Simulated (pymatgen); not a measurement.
# The Debye–Waller factor in a powder pattern: ScCrC₂

ScCrC₂ in the orthorhombic space group Pmmn, with a = 3.246 Å, b = 9.037 Å and c = 5.661 Å (computed by DFT). The lines were computed for X-rays of 0.6887 Å by kinematic theory, once with the atoms at rest and then with B factors that average 1.74 Å², 3.49 Å² and 6.97 Å². Each pattern is scaled to its strongest line; the right panel compares each line with its height for atoms at rest, relative to the line at the lowest angle.

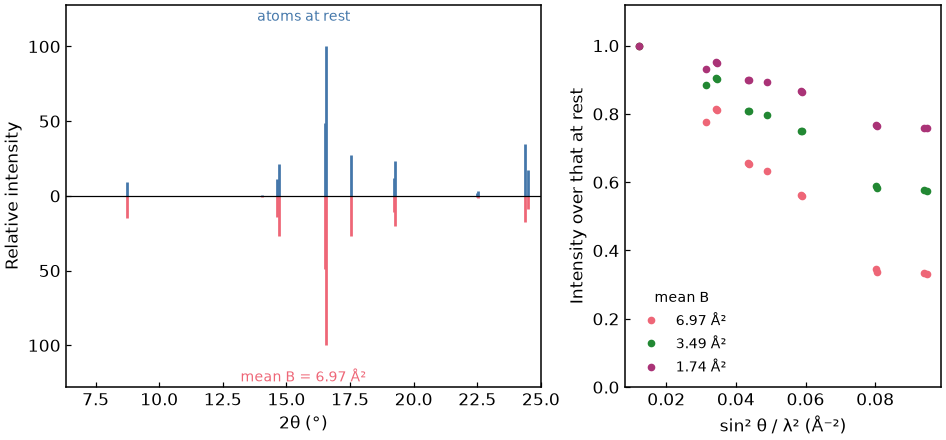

Thermal motion leaves every line where it is and weakens it by exp(−2B sin² θ/λ²), the more the higher the angle. (200) at 24.50°, the line at the highest angle that all runs share, keeps 33 % of its intensity when B averages 6.97 Å², measured against (020) at 8.74°. The formula with that mean B gives 32 %. Whether ScCrC₂ takes this structure at room conditions isn't tested here.

Wall times of the underlying runs (pymatgen, X-ray powder pattern, ScCrC2): 4 runs, 2.6 to 4.8 s each, on 1 thread of Arm Neoverse N1, shared host.
